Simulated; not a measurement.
# AlBH2 (singlet): PBE, r2SCAN, PBE0, B3LYP, wB97M-V, B2PLYP, RKS PBE0, RPA-PBE over displaced geometries, cc-pVTZ

How well do these functionals follow the top wave-function level for AlBH2 (singlet) over displaced geometries?

Computed with an electronic-structure code, Gaussian basis. Level: cc-pVTZ, all electrons in the functionals, frozen cores in the correlation of double hybrids and RPA.

The runs, in order: PBE, r2SCAN, PBE0, B3LYP, wB97M-V, B2PLYP, RKS PBE0, RPA-PBE, at charge 0, singlet; displaced geometry v1; displaced geometry v2.

13 further runs of the same task are left out: 6 that didn't finish, 7 set aside as unsound or not needed. Runs told in other sessions of the task aren't counted.

**1. The system**

The geometry is a PBE0/def2-TZVP stationary point (not a proven minimum).

4 atoms, charge 0, spin multiplicity 1.

Atoms are counted from 1 here; the program's logs count them from 0.

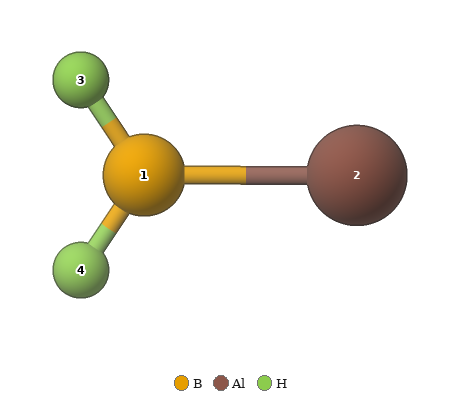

The structure; boron amber, aluminium brown, hydrogen green; atoms are numbered from 1 in the order of the file.

No dispersion term is added; wB97M-V holds VV10 nonlocal correlation. B3LYP takes the VWN-RPA correlation.

The geometry shown and the zero of energy belong to the point charge 0, singlet. The yardstick, UCCSD(T), and other wave-function levels (R restricted, U unrestricted, valence and pair active spaces) come from earlier runs.

**2. PBE, charge 0, singlet**

File in.yaml:

```yaml
crystal:
  periodic: [false, false, false]
  atoms:
    - {symbol: B, position_ang: [0.000000, 0.000000, 1.484785]}
    - {symbol: Al, position_ang: [0.000000, 0.000000, -0.755666]}
    - {symbol: H, position_ang: [0.000000, 1.004980, 2.151421]}
    - {symbol: H, position_ang: [0.000000, -1.004980, 2.151421]}
basis:
  gaussian: {orbitals: cc-pVTZ}
magnetization: {spin_polarized: true, initial_magnetization: 0}
hamiltonian: {xc: {name: PBE}}
output: {orbitals: {seedname: orbitals}}
```

On the command line:

```
dft run in.yaml --threads 1 --pin off --events-out ev --progress --plain --max-ram 2393MiB
```

What it wrote (excerpt; [...] marks lines left out):

```text
Functional definition: PBE
  name "PBE"
  cite "Perdew, Burke & Ernzerhof, Phys. Rev. Lett. 77, 3865 (1996) doi:10.1103/PhysRevLett.77.3865"
  parent pbe
[...]
605 factors; their error is unknown
[...]
mean field -7298.28976446 eV, -268.2072018854 hartree, gradient 3.3e-5 eV, S^2 0.533798; 15 other end points of the search recorded, 0 dependent functions left out
reference -7298.28979908 eV, -268.2072031576 hartree; 10, 10 occupied and 82, 82 virtual orbitals, 605 factors
Total energy: -7298.28979908 eV, -268.2072031576 hartree
```

It took 14 s on 1 thread of Arm Neoverse V1, shared host.

From the report: ⟨S²⟩ of the determinant 0.534 (pure singlet: 0.00). The determinant of PBE (⟨S²⟩ 0.53) is far from a pure spin state, so its energy mixes those of several spin states; that is harmless only where they are near-degenerate.

**3. PBE, displaced geometry v1**

File in.yaml:

```yaml
crystal:
  periodic: [false, false, false]
  atoms:
    - {symbol: B, position_ang: [0.000780, 0.010346, 1.494313]}
    - {symbol: Al, position_ang: [-0.000053, -0.005797, -0.757291]}
    - {symbol: H, position_ang: [0.047911, 1.058493, 2.107183]}
    - {symbol: H, position_ang: [-0.054866, -1.014281, 2.136985]}
basis:
  gaussian: {orbitals: cc-pVTZ}
magnetization: {spin_polarized: true, initial_magnetization: 0}
hamiltonian: {xc: {name: PBE}}
output: {orbitals: {seedname: orbitals}}
```

Launched as before.

What it wrote (excerpt; [...] marks lines left out):

```text
Functional definition: PBE
  name "PBE"
  cite "Perdew, Burke & Ernzerhof, Phys. Rev. Lett. 77, 3865 (1996) doi:10.1103/PhysRevLett.77.3865"
  parent pbe
[...]
605 factors; their error is unknown
[...]
mean field -7298.29380640 eV, -268.2073504240 hartree, gradient 2.7e-5 eV, S^2 0.571120; 10 other end points of the search recorded, 0 dependent functions left out
reference -7298.29384131 eV, -268.2073517070 hartree; 10, 10 occupied and 82, 82 virtual orbitals, 605 factors
Total energy: -7298.29384131 eV, -268.2073517070 hartree
```

It took 6 s on 1 thread of Arm Neoverse V1, shared host.

From the report: ⟨S²⟩ of the determinant 0.571 (pure singlet: 0.00). The determinant of PBE (⟨S²⟩ 0.57) is far from a pure spin state, so its energy mixes those of several spin states; that is harmless only where they are near-degenerate.

From charge 0, singlet: -4.0 meV.

**4. PBE, displaced geometry v2**

File in.yaml:

```yaml
crystal:
  periodic: [false, false, false]
  atoms:
    - {symbol: B, position_ang: [0.114114, -0.003058, 1.476293]}
    - {symbol: Al, position_ang: [-0.050760, 0.005315, -0.752564]}
    - {symbol: H, position_ang: [0.025860, 0.977872, 2.146343]}
    - {symbol: H, position_ang: [0.108969, -1.087358, 2.164557]}
basis:
  gaussian: {orbitals: cc-pVTZ}
magnetization: {spin_polarized: true, initial_magnetization: 0}
hamiltonian: {xc: {name: PBE}}
output: {orbitals: {seedname: orbitals}}
```

The command is unchanged.

What it wrote (excerpt; [...] marks lines left out):

```text
Functional definition: PBE
  name "PBE"
  cite "Perdew, Burke & Ernzerhof, Phys. Rev. Lett. 77, 3865 (1996) doi:10.1103/PhysRevLett.77.3865"
  parent pbe
[...]
605 factors; their error is unknown
[...]
mean field -7298.23096705 eV, -268.2050411206 hartree, gradient 1.9e-5 eV, S^2 0.532390; 10 other end points of the search recorded, 0 dependent functions left out
reference -7298.23100172 eV, -268.2050423944 hartree; 10, 10 occupied and 82, 82 virtual orbitals, 605 factors
Total energy: -7298.23100172 eV, -268.2050423944 hartree
```

It took 6 s on 1 thread of Arm Neoverse V1, shared host.

From the report: ⟨S²⟩ of the determinant 0.532 (pure singlet: 0.00). The determinant of PBE (⟨S²⟩ 0.53) is far from a pure spin state, so its energy mixes those of several spin states; that is harmless only where they are near-degenerate.

From charge 0, singlet: +58.8 meV.

**5. r2SCAN, charge 0, singlet**

File in.yaml:

```yaml
crystal:
  periodic: [false, false, false]
  atoms:
    - {symbol: B, position_ang: [0.000000, 0.000000, 1.484785]}
    - {symbol: Al, position_ang: [0.000000, 0.000000, -0.755666]}
    - {symbol: H, position_ang: [0.000000, 1.004980, 2.151421]}
    - {symbol: H, position_ang: [0.000000, -1.004980, 2.151421]}
basis:
  gaussian: {orbitals: cc-pVTZ}
magnetization: {spin_polarized: true, initial_magnetization: 0}
hamiltonian: {xc: {name: r2SCAN}}
```

Launched as before.

What it wrote (excerpt; [...] marks lines left out):

```text
Functional definition: r2SCAN
  name "r2SCAN"
  cite "Furness, Kaplan, Ning, Perdew & Sun, J. Phys. Chem. Lett. 11, 8208 (2020) doi:10.1021/acs.jpclett.0c02405"
  cite "Furness, Kaplan, Ning, Perdew & Sun, J. Phys. Chem. Lett. 11, 9248 (2020) doi:10.1021/acs.jpclett.0c03077"
  parent r2scan
[...]
605 factors; their error is unknown
[...]
mean field -7301.99285545 eV, -268.3432879693 hartree, gradient 2.1e-5 eV, S^2 0.710129; 13 other end points of the search recorded, 0 dependent functions left out
reference -7301.99287042 eV, -268.3432885192 hartree; 10, 10 occupied and 82, 82 virtual orbitals, 605 factors
Total energy: -7301.99287042 eV, -268.3432885192 hartree
```

Wall time 33 s (1 thread of Arm Neoverse V1, shared host).

From the report: ⟨S²⟩ of the determinant 0.710 (pure singlet: 0.00). The determinant of r2SCAN (⟨S²⟩ 0.71) is far from a pure spin state, so its energy mixes those of several spin states; that is harmless only where they are near-degenerate.

**6. r2SCAN, displaced geometry v1**

File in.yaml:

```yaml
crystal:
  periodic: [false, false, false]
  atoms:
    - {symbol: B, position_ang: [0.000780, 0.010346, 1.494313]}
    - {symbol: Al, position_ang: [-0.000053, -0.005797, -0.757291]}
    - {symbol: H, position_ang: [0.047911, 1.058493, 2.107183]}
    - {symbol: H, position_ang: [-0.054866, -1.014281, 2.136985]}
basis:
  gaussian: {orbitals: cc-pVTZ}
magnetization: {spin_polarized: true, initial_magnetization: 0}
hamiltonian: {xc: {name: r2SCAN}}
```

The command is unchanged.

What it wrote (excerpt; [...] marks lines left out):

```text
Functional definition: r2SCAN
  name "r2SCAN"
  cite "Furness, Kaplan, Ning, Perdew & Sun, J. Phys. Chem. Lett. 11, 8208 (2020) doi:10.1021/acs.jpclett.0c02405"
  cite "Furness, Kaplan, Ning, Perdew & Sun, J. Phys. Chem. Lett. 11, 9248 (2020) doi:10.1021/acs.jpclett.0c03077"
  parent r2scan
[...]
605 factors; their error is unknown
[...]
mean field -7301.99868175 eV, -268.3435020820 hartree, gradient 1.5e-5 eV, S^2 0.738092; 9 other end points of the search recorded, 0 dependent functions left out
reference -7301.99869671 eV, -268.3435026315 hartree; 10, 10 occupied and 82, 82 virtual orbitals, 605 factors
Total energy: -7301.99869671 eV, -268.3435026315 hartree
```

It took 15 s on 1 thread of Arm Neoverse V1, shared host.

From the report: ⟨S²⟩ of the determinant 0.738 (pure singlet: 0.00). The determinant of r2SCAN (⟨S²⟩ 0.74) is far from a pure spin state, so its energy mixes those of several spin states; that is harmless only where they are near-degenerate.

From charge 0, singlet: -5.8 meV.

**7. r2SCAN, displaced geometry v2**

File in.yaml:

```yaml
crystal:
  periodic: [false, false, false]
  atoms:
    - {symbol: B, position_ang: [0.114114, -0.003058, 1.476293]}
    - {symbol: Al, position_ang: [-0.050760, 0.005315, -0.752564]}
    - {symbol: H, position_ang: [0.025860, 0.977872, 2.146343]}
    - {symbol: H, position_ang: [0.108969, -1.087358, 2.164557]}
basis:
  gaussian: {orbitals: cc-pVTZ}
magnetization: {spin_polarized: true, initial_magnetization: 0}
hamiltonian: {xc: {name: r2SCAN}}
output: {forces: true}
```

Launched as before.

What it wrote:

```text
Functional definition: r2SCAN
  name "r2SCAN"
  cite "Furness, Kaplan, Ning, Perdew & Sun, J. Phys. Chem. Lett. 11, 8208 (2020) doi:10.1021/acs.jpclett.0c02405"
  cite "Furness, Kaplan, Ning, Perdew & Sun, J. Phys. Chem. Lett. 11, 9248 (2020) doi:10.1021/acs.jpclett.0c03077"
  parent r2scan
  parameter k0 = 0.174
  parameter k1 = 0.065
  parameter a1 = 4.9479
  exchange = r2scan_x(k0 = k0, k1 = k1, a1 = a1)
  correlation = r2scan_c
605 factors; their error is unknown
mean field evaluation 1: about -7282.2150 eV, gradient 4.2e1 eV
mean field evaluation 2: about -7138.3993 eV, gradient 8.6e1 eV
mean field evaluation 4: about -7301.4538 eV, gradient 5.3e0 eV
mean field evaluation 8: about -7301.7366 eV, gradient 1.8e-1 eV
mean field evaluation 16: about -7301.7213 eV, gradient 3.3e-4 eV
mean field evaluation 32: about -7301.9231 eV, gradient 2.0e-5 eV
mean field evaluation 64: about -7301.1936 eV, gradient 4.0e0 eV
mean field -7301.92305783 eV, -268.3407229539 hartree, gradient 2.0e-5 eV, S^2 0.710005; 8 other end points of the search recorded, 0 dependent functions left out
the calculation of the forces begins
reference -7301.92307278 eV, -268.3407235033 hartree; 10, 10 occupied and 82, 82 virtual orbitals, 605 factors
Total energy: -7301.92307278 eV, -268.3407235033 hartree
Atom 0 at     0.114114    -0.003058     1.476293 Å, force    -0.242103    -1.426520     0.430207 eV/Å
Atom 1 at    -0.050760     0.005315    -0.752564 Å, force     0.086796    -0.019490     0.580468 eV/Å
Atom 2 at     0.025860     0.977872     2.146343 Å, force     0.067644     0.285733    -0.032570 eV/Å
Atom 3 at     0.108969    -1.087358     2.164557 Å, force     0.087664     1.160277    -0.978106 eV/Å
Dipole moment:     0.009643     0.023534    -0.163081 e Å
```

Run time: 17 s. Hardware: 1 thread of Arm Neoverse V1, shared host.

From the report: ⟨S²⟩ of the determinant 0.710 (pure singlet: 0.00). The determinant of r2SCAN (⟨S²⟩ 0.71) is far from a pure spin state, so its energy mixes those of several spin states; that is harmless only where they are near-degenerate.

From charge 0, singlet: +69.8 meV.

**8. PBE0, charge 0, singlet**

File in.yaml:

```yaml
crystal:
  periodic: [false, false, false]
  atoms:
    - {symbol: B, position_ang: [0.000000, 0.000000, 1.484785]}
    - {symbol: Al, position_ang: [0.000000, 0.000000, -0.755666]}
    - {symbol: H, position_ang: [0.000000, 1.004980, 2.151421]}
    - {symbol: H, position_ang: [0.000000, -1.004980, 2.151421]}
basis:
  gaussian: {orbitals: cc-pVTZ}
magnetization: {spin_polarized: true, initial_magnetization: 0}
hamiltonian: {xc: {name: PBE0}}
output: {orbitals: {seedname: orbitals}}
```

The command is unchanged.

What it wrote (excerpt; [...] marks lines left out):

```text
Functional definition: PBE0
  name "PBE0"
  cite "Adamo & Barone, J. Chem. Phys. 110, 6158 (1999) doi:10.1063/1.478522"
  cite "Perdew, Burke & Ernzerhof, Phys. Rev. Lett. 77, 3865 (1996) doi:10.1103/PhysRevLett.77.3865"
  parent pbe
[...]
617 factors; their error is unknown
[...]
mean field -7299.15641011 eV, -268.2390505258 hartree, gradient 2.0e-5 eV, S^2 0.489823; 6 other end points of the search recorded, 0 dependent functions left out
reference -7299.15643639 eV, -268.2390514912 hartree; 10, 10 occupied and 82, 82 virtual orbitals, 617 factors
Total energy: -7299.15643639 eV, -268.2390514912 hartree
```

It took 6.5 s on 1 thread of Arm Neoverse V1, shared host.

From the report: ⟨S²⟩ of the determinant 0.490 (pure singlet: 0.00).

**9. PBE0, displaced geometry v1**

File in.yaml:

```yaml
crystal:
  periodic: [false, false, false]
  atoms:
    - {symbol: B, position_ang: [0.000780, 0.010346, 1.494313]}
    - {symbol: Al, position_ang: [-0.000053, -0.005797, -0.757291]}
    - {symbol: H, position_ang: [0.047911, 1.058493, 2.107183]}
    - {symbol: H, position_ang: [-0.054866, -1.014281, 2.136985]}
basis:
  gaussian: {orbitals: cc-pVTZ}
magnetization: {spin_polarized: true, initial_magnetization: 0}
hamiltonian: {xc: {name: PBE0}}
output: {orbitals: {seedname: orbitals}}
```

Same command.

What it wrote (excerpt; [...] marks lines left out):

```text
Functional definition: PBE0
  name "PBE0"
  cite "Adamo & Barone, J. Chem. Phys. 110, 6158 (1999) doi:10.1063/1.478522"
  cite "Perdew, Burke & Ernzerhof, Phys. Rev. Lett. 77, 3865 (1996) doi:10.1103/PhysRevLett.77.3865"
  parent pbe
[...]
617 factors; their error is unknown
[...]
mean field -7299.15633793 eV, -268.2390478732 hartree, gradient 2.6e-5 eV, S^2 0.526842; 8 other end points of the search recorded, 0 dependent functions left out
reference -7299.15636442 eV, -268.2390488466 hartree; 10, 10 occupied and 82, 82 virtual orbitals, 617 factors
Total energy: -7299.15636442 eV, -268.2390488466 hartree
```

Wall time 7 s (1 thread of Arm Neoverse V1, shared host).

From the report: ⟨S²⟩ of the determinant 0.527 (pure singlet: 0.00). The determinant of PBE0 (⟨S²⟩ 0.53) is far from a pure spin state, so its energy mixes those of several spin states; that is harmless only where they are near-degenerate.

From charge 0, singlet: +0.1 meV.

The fields below are evaluated on a grid from the run's orbitals.

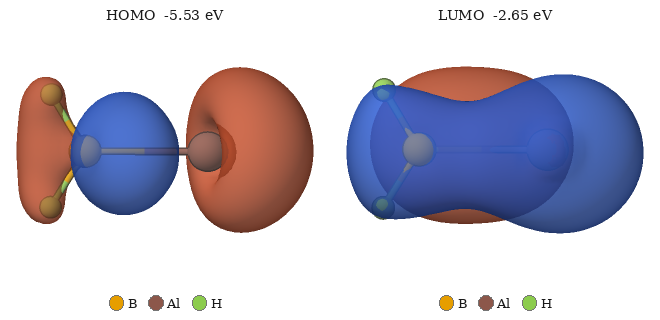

Frontier orbitals at PBE0/cc-pVTZ (alpha spin); each surface holds 70 % of the orbital's density, blue and red mark the sign.

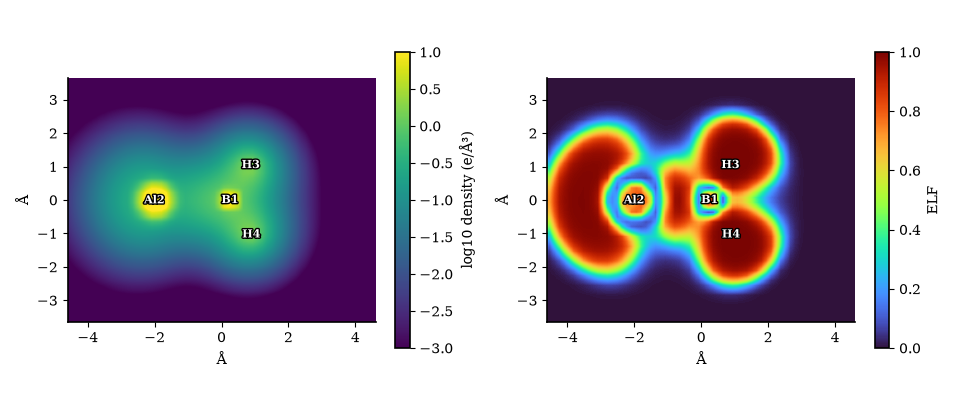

Density (left) and ELF (right) in a plane through or near 4 of the atoms.

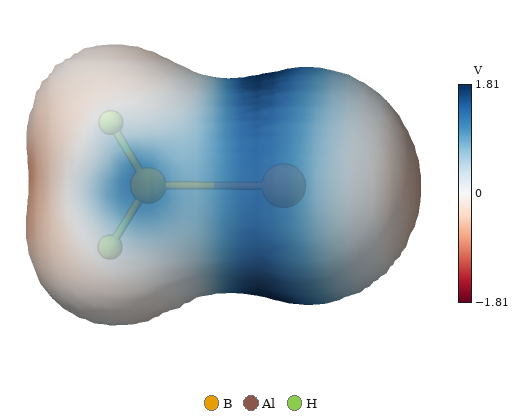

The potential that a unit positive charge feels on the 0.002 e/bohr³ surface, from -0.56 to 1.81 V.

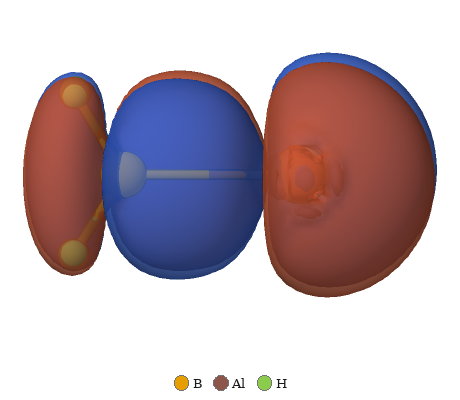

Spin density at ±0.01 e/Å³ (alpha excess blue, beta excess red).

**10. PBE0, displaced geometry v2**

File in.yaml:

```yaml
crystal:
  periodic: [false, false, false]
  atoms:
    - {symbol: B, position_ang: [0.114114, -0.003058, 1.476293]}
    - {symbol: Al, position_ang: [-0.050760, 0.005315, -0.752564]}
    - {symbol: H, position_ang: [0.025860, 0.977872, 2.146343]}
    - {symbol: H, position_ang: [0.108969, -1.087358, 2.164557]}
basis:
  gaussian: {orbitals: cc-pVTZ}
magnetization: {spin_polarized: true, initial_magnetization: 0}
hamiltonian: {xc: {name: PBE0}}
output: {forces: true, orbitals: {seedname: orbitals}}
```

The command is unchanged.

What it wrote (excerpt; [...] marks lines left out):

```text
Functional definition: PBE0
  name "PBE0"
  cite "Adamo & Barone, J. Chem. Phys. 110, 6158 (1999) doi:10.1063/1.478522"
  cite "Perdew, Burke & Ernzerhof, Phys. Rev. Lett. 77, 3865 (1996) doi:10.1103/PhysRevLett.77.3865"
  parent pbe
[...]
617 factors; their error is unknown
[...]
mean field -7299.08638468 eV, -268.2364771384 hartree, gradient 2.5e-5 eV, S^2 0.490767; 7 other end points of the search recorded, 0 dependent functions left out
[...]
Total energy: -7299.08641090 eV, -268.2364781022 hartree
Atom 0 at     0.114114    -0.003058     1.476293 Å, force    -0.225276    -1.441352     0.472430 eV/Å
Atom 1 at    -0.050760     0.005315    -0.752564 Å, force     0.073564    -0.017942     0.362548 eV/Å
Atom 2 at     0.025860     0.977872     2.146343 Å, force     0.065993     0.277279     0.063391 eV/Å
Atom 3 at     0.108969    -1.087358     2.164557 Å, force     0.085719     1.182016    -0.898369 eV/Å
Dipole moment:     0.020330     0.023862    -0.087488 e Å
```

It took 6 s on 1 thread of Arm Neoverse V1, shared host.

From the report: ⟨S²⟩ of the determinant 0.491 (pure singlet: 0.00).

From charge 0, singlet: +70.0 meV.

**11. B3LYP, charge 0, singlet**

File in.yaml:

```yaml
crystal:
  periodic: [false, false, false]
  atoms:
    - {symbol: B, position_ang: [0.000000, 0.000000, 1.484785]}
    - {symbol: Al, position_ang: [0.000000, 0.000000, -0.755666]}
    - {symbol: H, position_ang: [0.000000, 1.004980, 2.151421]}
    - {symbol: H, position_ang: [0.000000, -1.004980, 2.151421]}
basis:
  gaussian: {orbitals: cc-pVTZ}
magnetization: {spin_polarized: true, initial_magnetization: 0}
hamiltonian: {xc: {name: B3LYP}}
```

Launched as before.

What it wrote (excerpt; [...] marks lines left out):

```text
Functional definition: B3LYP
  name "B3LYP"
  cite "Stephens, Devlin, Chabalowski & Frisch, J. Phys. Chem. 98, 11623 (1994) doi:10.1021/j100096a001"
  cite "Becke, Phys. Rev. A 38, 3098 (1988) doi:10.1103/PhysRevA.38.3098"
  cite "Lee, Yang & Parr, Phys. Rev. B 37, 785 (1988) doi:10.1103/PhysRevB.37.785"
  cite "Vosko, Wilk & Nusair, Can. J. Phys. 58, 1200 (1980) doi:10.1139/p80-159"
[...]
617 factors; their error is unknown
[...]
mean field -7304.22379964 eV, -268.4252736560 hartree, gradient 1.1e-5 eV, S^2 0.284527; 7 other end points of the search recorded, 0 dependent functions left out
reference -7304.22400810 eV, -268.4252813167 hartree; 10, 10 occupied and 82, 82 virtual orbitals, 617 factors
Total energy: -7304.22400810 eV, -268.4252813167 hartree
```

It took 8 s on 1 thread of Arm Neoverse V1, shared host.

From the report: ⟨S²⟩ of the determinant 0.285 (pure singlet: 0.00).

**12. B3LYP, displaced geometry v1**

File in.yaml:

```yaml
crystal:
  periodic: [false, false, false]
  atoms:
    - {symbol: B, position_ang: [0.000780, 0.010346, 1.494313]}
    - {symbol: Al, position_ang: [-0.000053, -0.005797, -0.757291]}
    - {symbol: H, position_ang: [0.047911, 1.058493, 2.107183]}
    - {symbol: H, position_ang: [-0.054866, -1.014281, 2.136985]}
basis:
  gaussian: {orbitals: cc-pVTZ}
magnetization: {spin_polarized: true, initial_magnetization: 0}
hamiltonian: {xc: {name: B3LYP}}
```

Launched as before.

What it wrote (excerpt; [...] marks lines left out):

```text
Functional definition: B3LYP
  name "B3LYP"
  cite "Stephens, Devlin, Chabalowski & Frisch, J. Phys. Chem. 98, 11623 (1994) doi:10.1021/j100096a001"
  cite "Becke, Phys. Rev. A 38, 3098 (1988) doi:10.1103/PhysRevA.38.3098"
  cite "Lee, Yang & Parr, Phys. Rev. B 37, 785 (1988) doi:10.1103/PhysRevB.37.785"
  cite "Vosko, Wilk & Nusair, Can. J. Phys. 58, 1200 (1980) doi:10.1139/p80-159"
[...]
617 factors; their error is unknown
[...]
mean field -7304.21677324 eV, -268.4250154406 hartree, gradient 3.2e-5 eV, S^2 0.332673; 5 other end points of the search recorded, 0 dependent functions left out
reference -7304.21698274 eV, -268.4250231397 hartree; 10, 10 occupied and 82, 82 virtual orbitals, 617 factors
Total energy: -7304.21698274 eV, -268.4250231397 hartree
```

Wall time 5.5 s (1 thread of Arm Neoverse V1, shared host).

From the report: ⟨S²⟩ of the determinant 0.333 (pure singlet: 0.00).

From charge 0, singlet: +7.0 meV.

**13. B3LYP, displaced geometry v2**

File in.yaml:

```yaml
crystal:
  periodic: [false, false, false]
  atoms:
    - {symbol: B, position_ang: [0.114114, -0.003058, 1.476293]}
    - {symbol: Al, position_ang: [-0.050760, 0.005315, -0.752564]}
    - {symbol: H, position_ang: [0.025860, 0.977872, 2.146343]}
    - {symbol: H, position_ang: [0.108969, -1.087358, 2.164557]}
basis:
  gaussian: {orbitals: cc-pVTZ}
magnetization: {spin_polarized: true, initial_magnetization: 0}
hamiltonian: {xc: {name: B3LYP}}
```

The command is unchanged.

What it wrote (excerpt; [...] marks lines left out):

```text
Functional definition: B3LYP
  name "B3LYP"
  cite "Stephens, Devlin, Chabalowski & Frisch, J. Phys. Chem. 98, 11623 (1994) doi:10.1021/j100096a001"
  cite "Becke, Phys. Rev. A 38, 3098 (1988) doi:10.1103/PhysRevA.38.3098"
  cite "Lee, Yang & Parr, Phys. Rev. B 37, 785 (1988) doi:10.1103/PhysRevB.37.785"
  cite "Vosko, Wilk & Nusair, Can. J. Phys. 58, 1200 (1980) doi:10.1139/p80-159"
[...]
617 factors; their error is unknown
[...]
mean field -7304.14868707 eV, -268.4225133200 hartree, gradient 2.1e-5 eV, S^2 0.284548; 7 other end points of the search recorded, 0 dependent functions left out
reference -7304.14889529 eV, -268.4225209718 hartree; 10, 10 occupied and 82, 82 virtual orbitals, 617 factors
Total energy: -7304.14889529 eV, -268.4225209718 hartree
```

Run time: 6.5 s. Hardware: 1 thread of Arm Neoverse V1, shared host.

From the report: ⟨S²⟩ of the determinant 0.285 (pure singlet: 0.00).

From charge 0, singlet: +75.1 meV.

(Continued in part 2 of 2.)
